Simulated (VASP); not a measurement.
# SnSe: projected density of states

SnSe, orthorhombic, space group Pnma (No. 62), with a = 11.536 Å, b = 4.122 Å and c = 4.586 Å. Computed with r²SCAN in VASP (4 × 10 × 9 k-points). The curves are smoothed (Gaussian, σ = 0.1 eV). Projections count the spheres around the atoms, so they don't add up to the total; percentages are shares of the projected part. Zero is the top of the valence band.

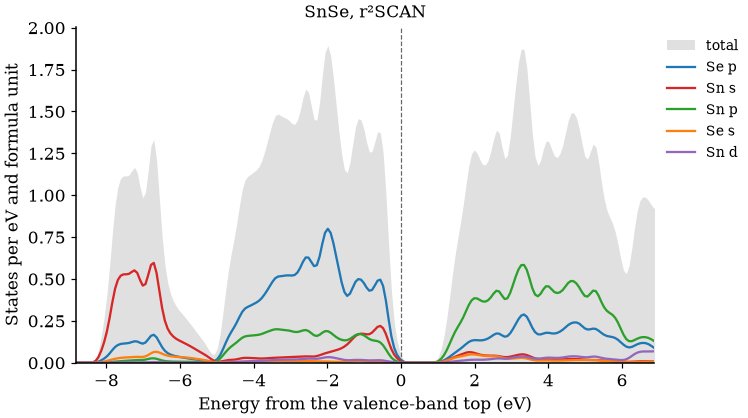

**Where in the plot is the highest peak of filled states, and what makes it?** Near −2.0 eV; mostly Se p (72 %) with Sn p (18 %).

**What are the highest filled states made of?** A mix of Se p (57 %), Sn s (25 %) and Sn p (15 %), counted over the uppermost 1 eV.

**Read off the gap.** About 0.9 eV.

**What are the lowest empty states made of?** A mix of Sn p (56 %) and Se p (20 %), counted over 1.5 eV from the edge.

r²SCAN as a rule gives too small a gap. The run has no spin–orbit coupling, which matters for Se and Sn.

Cost of the run (VASP, SCF and DOS, r2SCAN+rVV10, SnSe, 8 atoms, k-mesh 4×10×9, cutoff 400 eV): 8.3 min of wall time on 4 MPI ranks of Intel Xeon 6975P-C (Granite Rapids), shared host.
